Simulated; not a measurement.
# Charge states of Pb_Al in AlP

Pb on an Al site (Pb_Al) in AlP (F4̄3m), in a supercell of 54 atoms. The energies are r²SCAN results of an electronic-structure code. Formation energies are given with chemical potentials of the pure elements. For Al that is the Al-rich limit. Other conditions shift all charge states alike, by an amount that depends on the compounds of Pb too. The solid line is the lowest formation energy, dotted lines continue each charge state, and the slope is the charge.

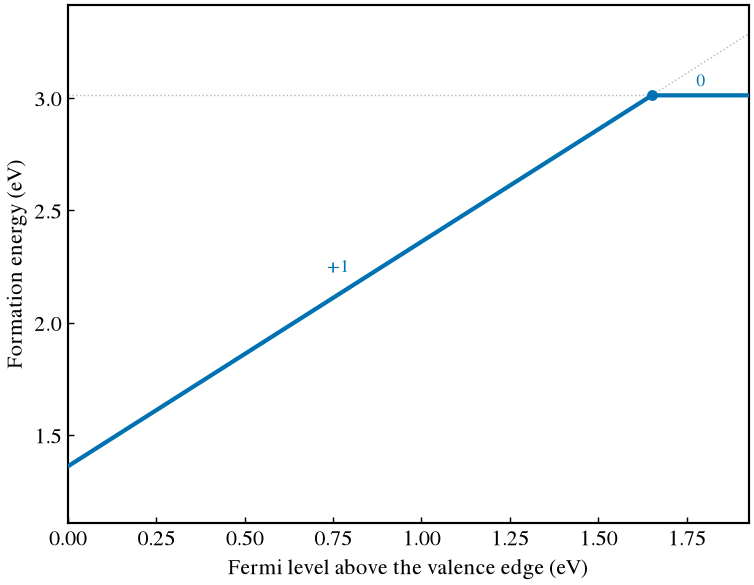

As the Fermi level rises through the gap, the lowest state goes +1 → 0. The transition level is ε(+1/0) = 1.65 eV, counted from the valence edge.

Charge states from +1 to −1 were run. In charge state −1 carriers would sit in a band of the host, so it is left out. The corrections for finite cell size reach 0.41 eV. The gap is 1.92 eV in r²SCAN, as a rule still less than the measured one. The chemical potential of Pb is that of the pure element; where a compound with the host's elements holds it more firmly, the true limit is lower, which raises all these energies alike and leaves the levels alone.

Unless a measurement is named, the values are calculated.

Measured cost of this study's runs, whether or not they are used above, all on 4 threads of Arm Neoverse V1, shared host:

| run | level | formula | atoms | charge | k-mesh | cutoff | runs | wall time |
| --- | --- | --- | --- | --- | --- | --- | --- | --- |
| relaxation of atoms | r2SCAN | Al26P27Pb | 54 | -1 | 2×2×2 | 500 eV | 1 | 6.3 min |
| relaxation of atoms | r2SCAN, spin-polarised | Al26P27Pb | 54 | 0 | 2×2×2 | 500 eV | 1 | 12 min |
| relaxation of atoms | r2SCAN | Al26P27Pb | 54 | +1 | 2×2×2 | 500 eV | 1 | 4.5 min |
| relaxation of atoms | r2SCAN, spin-polarised | Al26P27Pb | 54 | +1 | 2×2×2 | 500 eV | 1 | 17 min |
| relaxation of atoms | r2SCAN, spin-polarised | Al26P27Pb | 54 | -1 | 2×2×2 | 500 eV | 1 | 12 min |
| relaxation of atoms | r2SCAN | AlP | 2 | 0 | 6×6×6 | 500 eV | 1 | 1.8 s |
| SCF, from a saved state | r2SCAN | Al26P27Pb | 54 | -1 | 2×2×2 | 500 eV | 1 | 57 s |
| SCF, from a saved state | r2SCAN, spin-polarised | Al26P27Pb | 54 | 0 | 2×2×2 | 500 eV | 4 | 3.4 to 3.7 min each |
| SCF and fields at the nuclei, from a saved state | r2SCAN, spin-polarised | Al26P27Pb | 54 | 0 | 2×2×2 | 500 eV | 1 | 1.9 min |
| SCF, from a saved state | r2SCAN | Al26P27Pb | 54 | +1 | 2×2×2 | 500 eV | 1 | 56 s |
| SCF and fields at the nuclei, from a saved state | r2SCAN, spin-polarised | Al26P27Pb | 54 | +1 | 2×2×2 | 500 eV | 1 | 1.7 min |
| SCF and fields at the nuclei, from a saved state | r2SCAN, spin-polarised | Al26P27Pb | 54 | -1 | 2×2×2 | 500 eV | 1 | 1.8 min |
| SCF and bands | r2SCAN | AlP | 2 | 0 | 6×6×6 | 500 eV | 1 | 2.8 s |
| place-levels (post-processing) | r2SCAN | Al26P27Pb | 54 | 0 | – | – | 1 | 0.6 s |

Each time is that of one step. Some steps read the files of earlier runs, which need not all be listed here.
